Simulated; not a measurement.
**NaH (Fm-3m): thermal expansion from first principles**

Wanted: α(T), C_P(T) and B(T) of NaH in the quasi-harmonic approximation.

Main program and level: unnamed code; DFT PBE+D3(BJ), scalar-relativistic, plane waves, PAW.

## 1. Starting point

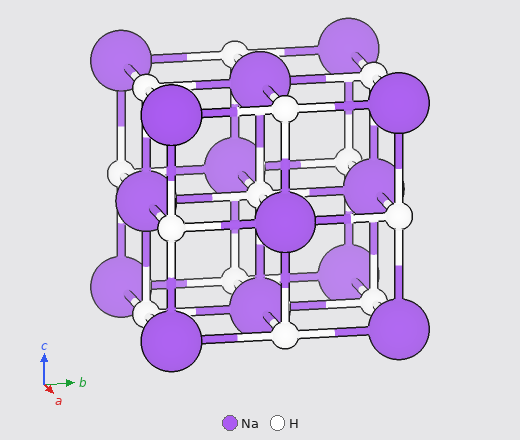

The cell as given, slightly off an axis (sodium purple, hydrogen white). This picture shows the conventional cell, with its axes. Some periodic images of atoms are drawn too.

## 2. Probe on a coarse mesh

A cheap single point shows whether the cell is a metal or an insulator and how far it is from rest; that sets the k-mesh and the occupations of what follows.

Contents of input.yaml:

```yaml
crystal:
  lattice:
    - [0.0, 2.44, 2.44]
    - [2.44, 0.0, 2.44]
    - [2.44, 2.44, 0.0]
  atoms:
    - { symbol: Na, position: [0.0, 0.0, 0.0] }
    - { symbol: H, position: [0.5, 0.5, 0.5] }
kpoints:
  mp_grid: { grid: [6, 6, 6] }
hamiltonian:
  xc: pbe
  dispersion: d3bj
scf:
  occupations: { method: gaussian, width: 0.1 }
output:
  forces: true
  stress: true
  eigenvalues: true
```

Launch:

```bash
$ dft run input.yaml --threads 4 --pin off --max-ram 8192MiB --backend cpu --events-out ev --progress --plain --runs-dir out
```

Numbers of over 12 decimals in the logs are rounded to 6 here.

The program printed:

```text
Engine: dft, x86_64-unknown-linux-gnu
Pseudopotentials: kind: paw
Pseudopotential: Na, paw, valence charge 9, recommended cutoff 420 eV (normal), Na.paw
Pseudopotential: H, paw, valence charge 1, recommended cutoff 420 eV (normal), H.paw
Functional definition: PBE
  parameter kappa = 0.804
  parameter beta = 0.066725
  exchange = pbe_x(kappa = kappa, mu = beta*pi^2/3)
  correlation = pbe_c(beta = beta)
Crystal: 2 atoms, lattice volume = 29.054 Å³
Basis set: ecut = 420 eV, 537 PW (Γ), exchange–correlation on 48×48×48 points (8 copies of the dense FFT grid, shifted against one another)
Bands: 9, of which v1, the nominal top of the filled ones, is band 5 counted from 1 (4 counted from 0)
Symmetry: 48 space group operations
Space group: Fm-3m (ITA 225), of the structure as read, at distance tolerance 3.1e-5 Å
k-points: 16 of 216
Non-local potential: Na, projectors of the file, l = 0: 3, l = 1: 2, l = 2: 1
Non-local potential: H, projectors of the file, l = 0: 2, l = 1: 1
PAW form: soft (Blöchl's): semilocal exchange-correlation on the pseudo side does not see the compensation charge
PAW one-centre angular grid: Na, 110 points (default); XC on 64 Gauss nodes
PAW one-centre angular grid: H, 110 points (default); XC on 64 Gauss nodes
Initial density: superposition of atomic densities (neutral atoms: chi_scale 0, normalization atom), corrected by the library's trained network
Initial wavefunctions: pseudopotential atomic-orbital guess
Functional: x = pbe(κ = 0.804, μ = 0.219515), c = pbe(β = 0.066725)
SCF iter   1: F=—  HF=-1502.957750 eV  |F-HF|=—  |Δ(HF+E_count)|=         —  Δρ=4.38e-4  dr2=3.96e-5  ethr=1.77e-3  ⟨swp⟩=5.0  Hψ=924  notcnv=0
preconditioner: auto → none  [insulator: Δε(μ)=3.747 eV  Ē_g=10.923 eV  σ=0.100 eV  W_gap=1.00  n_scr=8 (ndim 8)  ℏωp=9.7 eV  f_vac=0.000  D(μ)=0.00/eV (n_scr^D=0)  ε∞_Penn≈1.8]
SCF iter   2: F=—  HF=-1502.957572 eV  |F-HF|=—  |Δ(HF+E_count)|=   1.78e-4  Δρ=3.28e-4  dr2=2.46e-5  ethr=3.96e-7  ⟨swp⟩=2.4  Hψ=358  notcnv=0
SCF iter   3: F=—  HF=-1502.957600 eV  |F-HF|=—  |Δ(HF+E_count)|=   2.76e-5  Δρ=1.17e-4  dr2=2.50e-6  ethr=2.46e-7  ⟨swp⟩=3.0  Hψ=208  notcnv=0
SCF iter   4: F=—  HF=-1502.957600 eV  |F-HF|=—  |Δ(HF+E_count)|=   6.26e-7  Δρ=4.10e-5  dr2=2.91e-7  ethr=2.50e-8  ⟨swp⟩=2.4  Hψ=181  notcnv=0
iter 5 did not close the SCF: its close was put off for the readings that it lacked (scf_convergence_deferred on its scf_iter line)
SCF iter   5: F=-1502.957601 eV  HF=-1502.957601 eV  |F-HF|=4.45e-8  |Δ(HF+E_count)|=   4.11e-7  Δρ=1.76e-5  dr2=7.43e-8  ethr=2.91e-9  ⟨swp⟩=3.0  Hψ=224  notcnv=0
SCF iter   6: F=-1502.957601 eV  HF=-1502.957601 eV  |F-HF|=4.03e-9  |Δ(HF+E_count)|=   2.80e-8  Δρ=5.34e-6  dr2=6.59e-9  ethr=7.43e-10  ⟨swp⟩=2.0  Hψ=437  notcnv=0
SCF 1 converged in 6 iterations: F = -1502.957601 eV  dr2 = 6.59e-9
  greatest PAW one-centre occupation: 0.999 electrons in one spin orbital (limit 2), on the Na atom at site 0 (counted from 0), in its partial waves of l = 0
SCF converged after 6 iterations
Free energy (F): -1502.957601 eV
Harris-Foulkes:  -1502.957601 eV  (|F-HF|=4.03e-9)
Internal energy: -1502.957601 eV  (E = F + TS)
E sigma→0 (E₀):  -1502.957601 eV
Fermi energy:    2.515496 eV
--- Per-component energies (eV) ---
  E_band       = -229.075998
  E_kinetic    = 133.971517
  E_local      = -1338.350885  (includes V_loc(G=0)·N_el)
  E_nonlocal   = 116.498857
  E_hartree    = 480.475106
  E_xc         = -48.092720
  E_vxc        = -61.851447  (∫ρ·V_xc dr)
  E_paw        = -263.560262  (= ΣΔE_a)
  E_vpaw       = -40.293356  (= ΣTr[D̂ρ^β])
  E_aug_tail   = -0.001215  (compensation charges beyond the density's cutoff)
  E_ewald      = -583.619228
  E_disp       = -0.278770  (pairwise vdW)
  E_smearing   = -0.000000  (= −TS)
  E_closure    = -0.000000  (closes the sum)
  Σ components = -1502.957601   (vs F -1502.957601, Δ=0.00e0)
--- Forces (eV/Å), atoms counted from 1 ---
  atom   1  Na    -0.00000000     0.00000000    -0.00000000
  atom   2  H      0.00000000     0.00000000    -0.00000000
  max |Σ_I F_I| component: 9.04e-31 eV/Å
--- Stress (GPa, compression-positive) ---
       -2.179498       0.000000       0.000000
        0.000000      -2.179498       0.000000
        0.000000       0.000000      -2.179498
  P = ⅓ Tr σ = -2.1795 GPa (-21.795 kbar)
--- Band table (eV; the first three rows and the last of 16) ---
  k-point 0: bands = ["-49.5965", "-21.4787", "-21.4787", "-21.4787", "-2.8496", "10.8464", "16.0606", "16.0606", "16.0606"]
  k-point 1: bands = ["-49.5950", "-21.5000", "-21.4813", "-21.4813", "-2.3904", "9.3565", "12.8246", "14.9498", "14.9498"]
  k-point 2: bands = ["-49.5921", "-21.5422", "-21.4864", "-21.4864", "-1.1633", "6.1744", "11.5577", "14.1402", "14.1402"]
  k-point 15: bands = ["-49.5888", "-21.5425", "-21.5192", "-21.5088", "0.6353", "5.8636", "7.7140", "9.2154", "15.4177"]
```

Wall time 1.4 s (4 threads of Intel Xeon Platinum 8488C (Sapphire Rapids), shared host); peak memory 0.3 GiB.

Reading the cycles: dr2 is the Hartree energy of the density residual (eV), the measure of convergence; HF is the Harris–Foulkes estimate of the energy, which meets the free energy F at convergence.

A gap read on the k-mesh alone can miss the band edges.

Numbers from this step:

```
pressure          : -2.179 GPa
gap on the k-mesh : 3.757 eV
volume per atom   : 14.53 Å³
```

The start is under -2.2 GPa at this level and looks like an insulator or semiconductor on this mesh.

## 3. Relaxation

Phonons are second derivatives about a minimum, so cell and atoms are relaxed first, inside the symmetry of the start.

input.yaml, the sections that differ from step 2:

```yaml
kpoints:
  mp_grid: { grid: [8, 8, 8] }
scf:
  occupations: { method: gaussian, width: 0.02 }
output:
  forces: true
  stress: true
  eigenvalues: true
  write_density: true
  write_potential: true
  elf: true
  volumetric_format: npy
relax:
  adjacent_minimum: "off"
  f_tol: 0.005
  max_steps: 80
  cell: { stress_tol: 0.05 }
# crystal, hamiltonian: as in step 2
```

The program printed:

```text
[...]
Crystal: 2 atoms, lattice volume = 29.054 Å³
Basis set: ecut = 420 eV, 537 PW (Γ), exchange–correlation on 48×48×48 points (8 copies of the dense FFT grid, shifted against one another)
Bands: 9, of which v1, the nominal top of the filled ones, is band 5 counted from 1 (4 counted from 0)
Symmetry: 48 space group operations
[...]
k-points: 29 of 512
[...]
SCF iter   1: F=—  HF=-1502.957693 eV  |F-HF|=—  |Δ(HF+E_count)|=         —  Δρ=4.40e-4  dr2=3.98e-5  ethr=1.77e-3  ⟨swp⟩=6.0  Hψ=1764  notcnv=0
[...]
SCF iter   6: F=-1502.957544 eV  HF=-1502.957544 eV  |F-HF|=1.39e-10  |Δ(HF+E_count)|=  2.80e-10  Δρ=9.78e-7  dr2=2.44e-10  ethr=1.52e-11  ⟨swp⟩=4.0  Hψ=1001  notcnv=0
SCF 1 converged in 6 iterations: F = -1502.957544 eV  dr2 = 2.44e-10
[...]
relax step   1: F+E_penalty+E_count = -1502.95754359 eV  Δ(F+E_penalty+E_count) = +0.000e0 eV  max|allowed force component| = 8.279e-31 eV/Å  Δτ_max = 0.0000 Å  P = -2.180 GPa  Ω = 29.054 Å³  (6 SCF iters, dr2 threshold 1.00e-7 eV, accepted)
Crystal: 2 atoms, lattice volume = 26.728 Å³
Basis set: ecut = 420 eV, 531 PW (Γ), exchange–correlation on 48×48×48 points (8 copies of the dense FFT grid, shifted against one another)
[...]
iter 1 solved again at ethr=7.24e-5 eV; its pass at ethr=3.10e-3 eV (dr2=7.24e-3 eV) is discarded
[...]
SCF iter   5: F=-1502.978358 eV  HF=-1502.978358 eV  |F-HF|=2.90e-9  |Δ(HF+E_count)|=   1.04e-6  Δρ=2.33e-6  dr2=1.43e-9  ethr=2.00e-9  ⟨swp⟩=8.4  Hψ=1739  notcnv=0
SCF 2 converged in 5 iterations: F = -1502.978358 eV  dr2 = 1.43e-9
  Residual-converged pass: ⟨swp⟩=1.0  Hψ=377  notcnv=0  max |occ|·‖R‖ = 7.0e-9 eV (tolerance 1.0e-8 eV)  dr2=1.43e-9  dr2_onsite=7.35e-10  max |Δocc| = 0.0e0
relax step   2: F+E_penalty+E_count = -1502.97835803 eV  Δ(F+E_penalty+E_count) = -2.081e-2 eV  max|allowed force component| = 3.739e-31 eV/Å  Δτ_max = 0.0000 Å  P = -0.436 GPa  Ω = 26.728 Å³  energy of the carried Pulay correction = +9.651e-4 eV  (5 SCF iters, dr2 threshold 2.00e-7 eV, accepted)
Crystal: 2 atoms, lattice volume = 26.204 Å³
[...]
SCF iter   4: F=-1502.979203 eV  HF=-1502.979203 eV  |F-HF|=5.60e-8  |Δ(HF+E_count)|=   4.62e-7  Δρ=1.76e-5  dr2=3.70e-8  ethr=2.00e-9  ⟨swp⟩=8.4  Hψ=1623  notcnv=0
SCF 3 converged in 4 iterations: F = -1502.979203 eV  dr2 = 3.70e-8
relax step   3: F+E_penalty+E_count = -1502.97920304 eV  Δ(F+E_penalty+E_count) = -8.450e-4 eV  max|allowed force component| = 1.171e-31 eV/Å  Δτ_max = 0.0000 Å  P = +0.067 GPa  Ω = 26.204 Å³  energy of the carried Pulay correction = +1.194e-3 eV  (4 SCF iters, dr2 threshold 2.00e-7 eV, accepted)
[...]
relax step   4: F+E_penalty+E_count = -1502.97918680 eV  Δ(F+E_penalty+E_count) = +1.624e-5 eV  max|allowed force component| = 7.560e-31 eV/Å  Δτ_max = 0.0000 Å  P = -0.002 GPa  Ω = 26.273 Å³  energy of the carried Pulay correction = +1.164e-3 eV  (3 SCF iters, dr2 threshold 1.14e-8 eV, accepted)
[...]
SCF iter   4: F=-1502.978246 eV  HF=-1502.978246 eV  |F-HF|=3.96e-10  |Δ(HF+E_count)|=   7.04e-8  Δρ=7.05e-7  dr2=1.70e-11  ethr=1.00e-12  ⟨swp⟩=4.4  Hψ=1202  notcnv=0
SCF 5 converged in 4 iterations: F = -1502.978246 eV  dr2 = 1.70e-11
relax step   5: F+E_penalty+E_count = -1502.97824641 eV  Δ(F+E_penalty+E_count) = +9.404e-4 eV  max|allowed force component| = 2.506e-31 eV/Å  Δτ_max = 0.0000 Å  P = -0.023 GPa  Ω = 26.273 Å³  stress off target by 2.34e-2 GPa  SCF on the basis re-selected at this cell (its energy is not comparable with the rows above)  (4 SCF iters)
basis re-selected at this cell: Δ(F+E_penalty+E_count) = +9.404e-4 eV, ΔP = -0.022 GPa vs the last step (what re-selecting the basis moved, of the pressure what is left beyond the Pulay correction that the steps carried, after the strain that the cell walked since its last selection, with what the two solves' SCF thresholds leave and, on support functions, any second-order correction that the steps lacked; it is no m [...]
SCF converged after 4 iterations
Free energy (F): -1502.978246 eV
[...]
Internal energy: -1502.978246 eV  (E = F + TS)
E sigma→0 (E₀):  -1502.978246 eV
Fermi energy:    3.146978 eV
[...]
--- Stress (GPa, compression-positive) ---
       -0.023427       0.000000       0.000000
        0.000000      -0.023427       0.000000
        0.000000       0.000000      -0.023427
  P = ⅓ Tr σ = -0.0234 GPa (-0.234 kbar)
--- Band table (eV; the first three rows and the last of 29) ---
[...]
--- Relaxed structure (4 steps of the walk, 4 accepted, 1 SCFs on fresh bases) ---
  F+E_penalty+E_count = -1502.97824641 eV   max|allowed force component| = 2.506e-31 eV/Å   (the final SCF, on the basis selected at the relaxed cell)
  cell:  # Å, volume = 26.2730 Å³
    - [0, 2.359535, 2.359535]
    - [2.359535, 0, 2.359535]
    - [2.359535, 2.359535, 0]
  atoms:
    - { symbol: Na, position: [0, 0, 0] }
    - { symbol: H, position: [0.5, 0.5, 0.5] }
```

The job ended after 1 s (4 threads; peak memory 0.32 GiB; 2.7 s of CPU time).

Relaxation path:

```tsv
step	energy less that of the first step (eV)	largest force component (eV/Å)	pressure (GPa)	volume (Å³)
1	0.0000	0.0000	-2.18	29.05
2	-0.0208	0.0000	-0.44	26.73
3	-0.0217	0.0000	0.07	26.20
4	-0.0216	0.0000	0.00	26.27
5*	-0.0207	0.0000	-0.02	26.27
```

Relaxation steps marked * repeat the geometry before them on a plane-wave basis chosen anew for their cell, so energy and pressure can jump there.

Forces are held to the 48 operations that the run works with; a distortion that breaks them can't arise in this run.

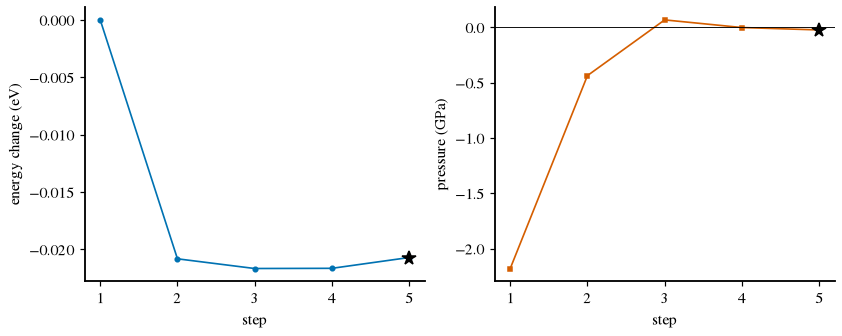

Energy and pressure along the relaxation. Stars mark steps on a basis chosen anew.

```tsv
conventional cell, symmetrised	before	after	change
a (Å)	4.880	4.719	-3.3 %
b (Å)	4.880	4.719	-3.3 %
c (Å)	4.880	4.719	-3.3 %
volume (Å³/atom)	14.53	13.14	-9.6 %
```

Final coordinates:

```cif
data_structure
_symmetry_space_group_name_H-M 'P 1'
_symmetry_Int_Tables_number 1
_cell_length_a 3.3369
_cell_length_b 3.3369
_cell_length_c 3.3369
_cell_angle_alpha 60.000
_cell_angle_beta 60.000
_cell_angle_gamma 60.000
_cell_volume 26.27
loop_
_atom_site_label
_atom_site_type_symbol
_atom_site_fract_x
_atom_site_fract_y
_atom_site_fract_z
_atom_site_occupancy
Na1 Na 0.00000 0.00000 0.00000 1
H2 H 0.50000 0.50000 0.50000 1
```

This step gave:

```yaml
pressure: -0.02343 GPa
gap_on_the_k_mesh: 3.884 eV
volume_per_atom: 13.14 Å³
```

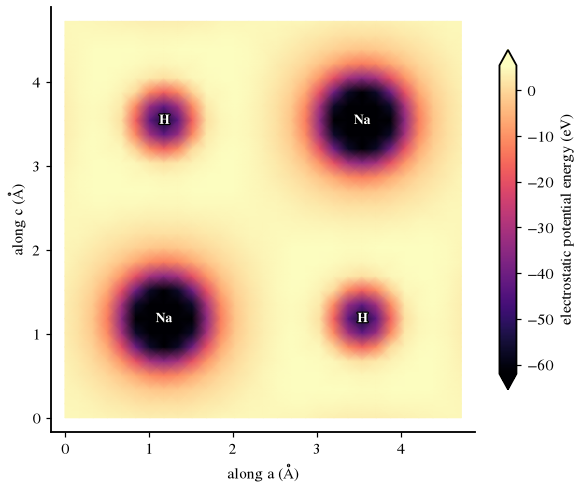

Electrostatic potential energy in the ac plane of the conventional cell at fractional y = 0.000, with atoms of Na and H within 0.2 Å of it. With pseudopotentials it is smooth inside the atoms' cores, unlike the true potential. The map starts off the cell's origin, so that atoms lie inside it.

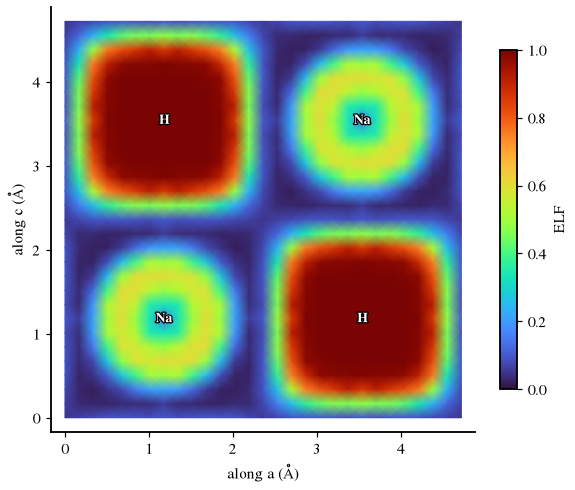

ELF in the ac plane of the conventional cell at fractional y = 0.000, with atoms of Na and H within 0.2 Å of it. It is the smooth field of the valence electrons, not physical close to the nuclei. The map starts off the cell's origin, so that atoms lie inside it.

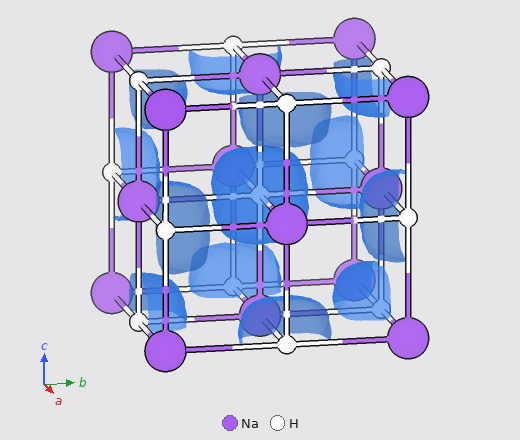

Surface of ELF = 0.85.

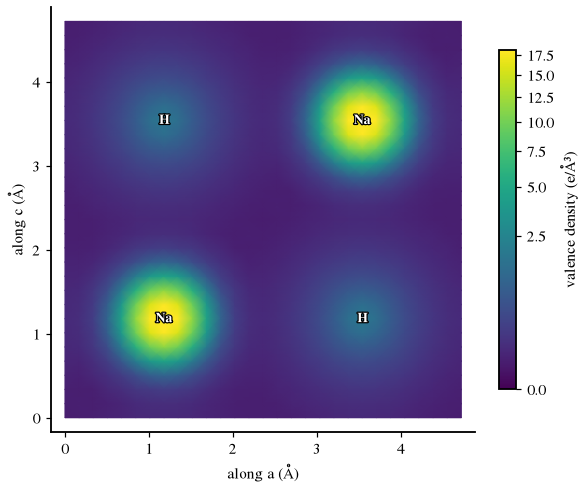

Valence density in the ac plane of the conventional cell at fractional y = 0.000, with atoms of Na and H within 0.2 Å of it. It is the smooth field of the valence electrons, not physical close to the nuclei. The map starts off the cell's origin, so that atoms lie inside it. The colour scale is stretched toward low values.

The relaxation ends with a pressure of -0.02 GPa.

## 4. A second relaxation

The relaxation is run once more from where the first one ended, as the script does after a large change of volume or of the gap, with mesh and occupations reviewed.

input.yaml, the sections that differ from step 3:

```yaml
crystal:
  lattice:
    - [0.0, 2.3595353673, 2.3595353673]
    - [2.3595353673, 0.0, 2.3595353673]
    - [2.3595353673, 2.3595353673, 0.0]
  atoms:
    - { symbol: Na, position: [0.0, 0.0, 0.0] }
    - { symbol: H, position: [0.5, 0.5, 0.5] }
output:
  forces: true
  stress: true
  eigenvalues: true
# kpoints, hamiltonian, scf, relax: as in step 3
```

The program printed:

```text
[...]
Crystal: 2 atoms, lattice volume = 26.273 Å³
Basis set: ecut = 420 eV, 531 PW (Γ), exchange–correlation on 48×48×48 points (8 copies of the dense FFT grid, shifted against one another)
Bands: 9, of which v1, the nominal top of the filled ones, is band 5 counted from 1 (4 counted from 0)
Symmetry: 48 space group operations
[...]
k-points: 29 of 512
[...]
P = ⅓ Tr σ = -0.0234 GPa (-0.234 kbar)
--- Band table (eV; the first three rows and the last of 29) ---
[...]
--- Relaxed structure (1 steps of the walk, 1 accepted, 1 SCFs on fresh bases) ---
[...]
cell:  # Å, volume = 26.2730 Å³
    - [0.0, 2.3595353673, 2.3595353673]
    - [2.3595353673, 0.0, 2.3595353673]
    - [2.3595353673, 2.3595353673, 0.0]
  atoms:
    - { symbol: Na, position: [0.0, 0.0, 0.0] }
    - { symbol: H, position: [0.5, 0.5, 0.5] }
[key lines of the parts left out:]
SCF converged after 4 iterations
Free energy (F): -1502.978246 eV
Fermi energy:    3.146979 eV
```

Elapsed: 0.49 s, on 4 threads; peak memory 0.32 GiB.

Little changed from the start: no atom moved by 0.005 Å and no cell edge by 0.1 %.

## 5. Tight relaxation

The thresholds are tightened for a last relaxation ahead of the phonons, and where mesh or smearing change with them the cell follows.

input.yaml, the sections that differ from step 4:

```yaml
scf:
  occupations: { method: fixed }
relax:
  adjacent_minimum: "off"
  f_tol: 0.001
  max_steps: 60
  cell: { stress_tol: 0.01 }
# crystal, kpoints, hamiltonian, output: as in step 4
```

The program printed:

```text
[...]
Crystal: 2 atoms, lattice volume = 26.273 Å³
Basis set: ecut = 420 eV, 531 PW (Γ), exchange–correlation on 48×48×48 points (8 copies of the dense FFT grid, shifted against one another)
Bands: 9, of which v1, the nominal top of the filled ones, is band 5 counted from 1 (4 counted from 0)
Symmetry: 48 space group operations
[...]
k-points: 29 of 512
[...]
0.000000       0.000000      -0.001821
  P = ⅓ Tr σ = -0.0018 GPa (-0.018 kbar)
--- Band table (eV; the first three rows and the last of 29) ---
[...]
--- Relaxed structure (2 steps of the walk, 2 accepted, 1 SCFs on fresh bases) ---
[...]
cell:  # Å, volume = 26.2513 Å³
    - [0, 2.358886, 2.358886]
    - [2.358886, 0, 2.358886]
    - [2.358886, 2.358886, 0]
  atoms:
    - { symbol: Na, position: [0, 0, 0] }
    - { symbol: H, position: [0.5, 0.5, 0.5] }
[key lines of the parts left out:]
SCF converged after 5 iterations
Free energy (F): -1502.978233 eV
Fermi energy:    1.209594 eV
```

Elapsed: 0.58 s, on 4 threads; peak memory 0.33 GiB; 1.5 s of CPU time.

Little changed from the start: no atom moved by 0.005 Å and no cell edge by 0.1 %.

Numbers from this step:

| Property | Result |
| --- | --- |
| pressure | -0.001821 GPa |
| gap on the k-mesh | 3.885 eV |
| volume per atom | 13.13 Å³ |

The residual pressure is -0.0018 GPa, small enough for phonons.

## 6. An input with a fault

This input was changed on purpose, to see how the program answers.

Contents of input.yaml:

```yaml
crystal:
  lattice:
    - [0.0, 2.3588856496, 2.3588856496]
    - [2.3588856496, 0.0, 2.3588856496]
    - [2.3588856496, 2.3588856496, 0.0]
  atoms:
    - { symbol: Na, position: [0.0, 0.0, 0.0] }
    - { symbol: H, position: [0.5, 0.5, 0.5] }
kpoints:
  mp_grid: { grid: [8, 8, 8] }
hamiltonian:
  xc: pbe
  dispersion: d3bj
scf:
  occupations: { method: fixed }
  max_iter: 80
output:
  eigenvalues: true
phonons:
  method: dfpt
  qmesh: [4, 4, 4]
  thermal_expansion: { pressure: "5 eV" }
```

The program printed:

```text
Error: YAML parse error: error: line 22 column 34: expected [pressure], got [energy] (`eV`)
  --> <input>:22:34
   |
20 |   method: dfpt
21 |   qmesh: [4, 4, 4]
22 |   thermal_expansion: { pressure: "5 eV" }
   |                                  ^ expected [pressure], got [energy] (`eV`)
```

The job ended after 0.03 s (4 threads; peak memory 0.03 GiB).

The input was rejected at the start.

The program's message: “Error: YAML parse error: error: line 22 column 34: expected [pressure], got [energy] (`eV`)
  --> <input>:22:34
   |
20 |   method: dfpt
21 |   qmesh: [4, 4, 4]
22 |   thermal_expansion: { pressure: " …”

The fault put into the input: a pressure in the wrong unit.

(Continued in part 2 of 2.)

[Logs are printed without paths, hosts, clocks, repeated set-up lines and the standing remarks that a program may print on its own settings, such as how far it seeks lower states.]

[Hosts, paths, dates, database ids (printed as entryN), source tags and the programs' standing remarks are cut or masked in the printed files.]

[A step with changed settings may run another functional than the one named; its input shows which.]
